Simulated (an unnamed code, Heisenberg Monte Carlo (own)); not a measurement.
# From J_ij to an ordering temperature, by hand: FeO

Given the computed couplings of FeO, work out by hand what they imply, and check the program's own numbers.

Method: PBEsol with U = 4.5 eV on Fe d; plane-wave spin-polarised DFT, collinear, PAW, exchange couplings from one run's states; PAW set soft_1, in the unnamed code.

In doubt: warnings of the run leave room for a lower electronic state (unnamed code), so energies may not be the lowest and differences between runs may mislead; couplings from runs with rigid moments are approximate, which bears on exchange couplings and what follows from them.

## Step 1: Starting point

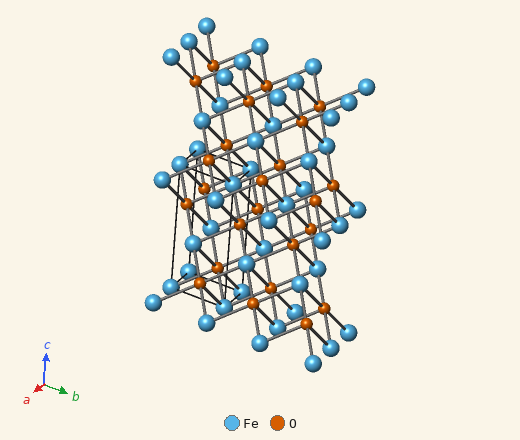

The cell as given, slightly off an axis (iron blue, oxygen orange). 2×3×2 cells are drawn. Bonds to atoms that aren't drawn are left out. Some periodic images of atoms are drawn too.

As a file:

```cif
data_structure
_symmetry_space_group_name_H-M 'P 1'
_symmetry_Int_Tables_number 1
_cell_length_a 3.0780
_cell_length_b 3.0780
_cell_length_c 5.2563
_cell_angle_alpha 102.666
_cell_angle_beta 102.666
_cell_angle_gamma 62.732
_cell_volume 42.78
loop_
_atom_site_label
_atom_site_type_symbol
_atom_site_fract_x
_atom_site_fract_y
_atom_site_fract_z
_atom_site_occupancy
Fe1 Fe 0.50000 0.50000 0.50000 1
Fe2 Fe 0.00000 0.00000 0.00000 1
O3 O 0.75000 0.75000 0.25000 1
O4 O 0.25000 0.25000 0.75000 1
```

## Step 2: The couplings

input.yaml reads:

```yaml
crystal:
  lattice:
    - [2.6281662533, -1.6021035014, 0.0]
    - [2.6281662533, 1.6021035014, 0.0]
    - [-1.3498295265, 0.0, 5.080058609]
  atoms:
    - { symbol: Fe, position: [0.5, 0.5, 0.5], spin: 3.4 }
    - { symbol: Fe, position: [0.0, 0.0, 0.0], spin: -3.4 }
    - { symbol: O, position: [0.75, 0.75, 0.25] }
    - { symbol: O, position: [0.25, 0.25, 0.75] }
magnetization:
  spin_polarized: true
kpoints:
  mp_grid: { grid: [10, 10, 6] }
  band_path:
    path:
      - [0.0, 0.0, 0.0]
      - [-0.3494589233, 0.3494589233, 0.0]
      - [-0.6505410767, -0.3494589233, 0.0]
      - [-0.5, -0.5, 0.0]
      - [0.0, 0.0, 0.0]
      - [-0.5, -0.5, 0.5]
      - [-0.6760821879, -0.3239178121, 0.5]
    npoints: 11
hamiltonian:
  xc: pbesol
  hubbard:
    sites: [{ species: Fe, l: d, u_eff: 4.5, starting_ns: occupation_matrices }]
    projectors: ortho-atomic
  pseudopotentials: { kind: paw, paw: { folder: soft_1 }, xc_functional: pbe }
scf:
  occupations: { method: fermi_dirac, width: 0.05 }
  lower_state_search: "off"
output:
  write_bands: true
  eigenstates:
    nscf_kmesh: { grid: [10, 10, 6] }
    top_band: c44
    exchange_couplings: { magnetic: [{ species: Fe }] }
checkpoint:
  read: ground.run
```

Command:

```sh
$ dft run input.yaml --threads 4 --pin off --max-ram 8192MiB --backend cpu --events-out ev --progress --plain --runs-dir out
```

Numbers of over 12 decimals in the logs are rounded to 6 here.

The program printed:

```text
[...]
k-point 1 ↑: bands = [... 18 lower, 9.8310, 10.6151, 10.8050, 11.2300, 13.7961, 15.1983, 15.2828, 15.9517, ... 5 higher]
  k-point 2 ↑: bands = [... 18 lower, 9.5184, 10.9630, 11.1047, 11.2260, 14.6822, 15.1602, 15.2596, 15.8200, ... 5 higher]
  k-point 303 ↓: bands = [... 18 lower, 8.8984, 10.5432, 10.5545, 10.7774, 15.6035, 15.9715, 15.9902, 16.8252, ... 5 higher]
Occupation matrices written to <dir>
[key lines of the parts left out:]
SCF converged after 15 iterations
Magnetization: 0.0000 μB (22.0000 up, 22.0000 down)
Free energy (F): -10015.033521 eV
Fermi energy:    12.553407 eV
```

The job ended after 20 min (4 threads of Arm Neoverse V1, shared host; peak memory 1.7 GiB; 81 min of CPU time).

This run about the antiferromagnetic state, at constrained moments, gave the couplings below. The convention is E = −Σ J_ij e_i·e_j over ordered pairs of unit vectors, so every pair counts twice and J > 0 favours parallel moments. The Fe atoms that carry the moments see the same couplings, so one of them stands for all; s is +1 for neighbours whose moment is parallel in this state and −1 for opposed ones.

```csv
distance (Å),neighbours z,s,J (meV)
3.08,4,+1,-1.62
3.08,4,-1,-1.83
3.20,2,-1,-0.108
3.20,2,+1,0.107
4.17,2,-1,-4.84
4.53,4,-1,-3.81
5.26,4,+1,-0.0178
5.26,4,-1,-0.0252
5.48,8,-1,-0.00914
5.48,8,+1,-0.00594
6.16,8,+1,-0.0911
```

Shells beyond 6.16 Å are left out: from this cut on the running sum stays, over the next shells, within 2.5 % of the sum out to 10.0 Å, so closeness to the program's value is partly built in; the exercise shows the formula.

## Step 3: The molecular field

Replace the neighbours of one spin by their thermal mean, ⟨e_j⟩ = s_j m ẑ. Since each pair enters the energy twice, the spin feels E = −h e_z with h = 2 J₀ m and J₀ = Σ z s J. A classical unit vector in this field has m = L(h/k_BT), and the Langevin function starts as L(x) ≈ x/3. A solution with m ≠ 0 first appears where 2 J₀/(3 k_BT) = 1.

| distance (Å) | z × s × J | term (meV) | running J₀ (meV) | 2 J₀/3k_B (K) |
| --- | --- | --- | --- | --- |
| 3.08 | 4 × (+1) × (-1.62) | -6.48 | -6.48 | -50.1 |
| 3.08 | 4 × (-1) × (-1.83) | 7.32 | 0.840 | 6.50 |
| 3.20 | 2 × (-1) × (-0.108) | 0.216 | 1.06 | 8.17 |
| 3.20 | 2 × (+1) × (0.107) | 0.214 | 1.27 | 9.83 |
| 4.17 | 2 × (-1) × (-4.84) | 9.68 | 10.9 | 84.7 |
| 4.53 | 4 × (-1) × (-3.81) | 15.2 | 26.2 | 203 |
| 5.26 | 4 × (+1) × (-0.0178) | -0.0712 | 26.1 | 202 |
| 5.26 | 4 × (-1) × (-0.0252) | 0.101 | 26.2 | 203 |
| 5.48 | 8 × (-1) × (-0.00914) | 0.0731 | 26.3 | 203 |
| 5.48 | 8 × (+1) × (-0.00594) | -0.0475 | 26.2 | 203 |
| 6.16 | 8 × (+1) × (-0.0911) | -0.729 | 25.5 | 197 |

With k_B = 0.08617 meV/K: T = 2 × 25.52 / (3 × 0.08617) = 197 K. The program, summing all shells, gives 196 K.

## Step 4: Energies of other orders

The energy of a collinear order is −Σ z s J a spin, with the signs s of that order. Summed by program over every pair out to 10.0 Å, against the free energies of self-consistent runs at a smearing of 0.05 eV (meV a magnetic atom, above «antiferro +−»; q in fractions of the reciprocal vectors of the smallest cell):

| typed order | from the couplings | self-consistent | largest moment (μB) |
| --- | --- | --- | --- |
| antiferro q=(1/2,1/2,1/2) +−+− | 19.3 | 19.4 | 3.39 |
| antiferro q=(1/2,1/2,0) +−+− | 36.5 | 42.9 | 3.41 |
| ferro ++ | 66.6 | 64.7 | 3.42 |

## Step 5: What came out

```json
{"J₀ from the table": "25.5 meV", "mean-field temperature by hand": "197 K", "mean-field temperature of the program": "196 K"}
```

In words: The table gives J₀ = 25.5 meV and a mean-field temperature of 197 K, 0.61 % from the program's value. Summed by distance, the neighbours at 4.53 Å support the order most, with 15.2 meV. The negative terms, 4 of 11, work against the order and lower J₀ by 7.33 meV together. The couplings miss the energies of the other orders by up to 15 %; leaving out the last 1 Å of pairs moves the sums by up to 0.314 meV. Fluctuations lower the estimate: 142 K by Tyablikov, 131 K by Monte Carlo (own code), smoothed heat-capacity peak and 142 K by its susceptibility peak, against 196 K in mean field.

**Limits.** In sibling runs with other settings (the kind of rotation, the Hubbard U and strain; 12 of 12 at rigid moments) the mean-field temperature, where this order stays the lowest by its couplings, runs from 137 to 345 K; it is not, or not firmly, in 2 (U = 2.25 eV on Fe d and U = 0). This exercise is set only for crystals whose listed pairs give the program's mean-field value within 4 %, so that agreement is no test of the method. Temperatures are for classical spins of fixed length. The cell is a computed entry of a database, at its computed volume; whether it is the phase that this substance takes at low temperature was not checked, so the results belong to this structure alone. The program's own search for lower states was off in the run that this rests on.

[Logs and program files are shortened in this print: banners, set-up blocks, solver, clock and traceback lines can be left out without a mark of their own.]

[Logs are printed without paths, hosts, clocks, repeated set-up lines and the standing remarks that a program may print on its own settings, such as how far it seeks lower states.]

[Hosts, paths, dates, database ids (printed as entryN), source tags and the programs' standing remarks are cut or masked in the printed files.]

[Where a cell is said to come from a database of computed structures, the database is the Materials Project.]
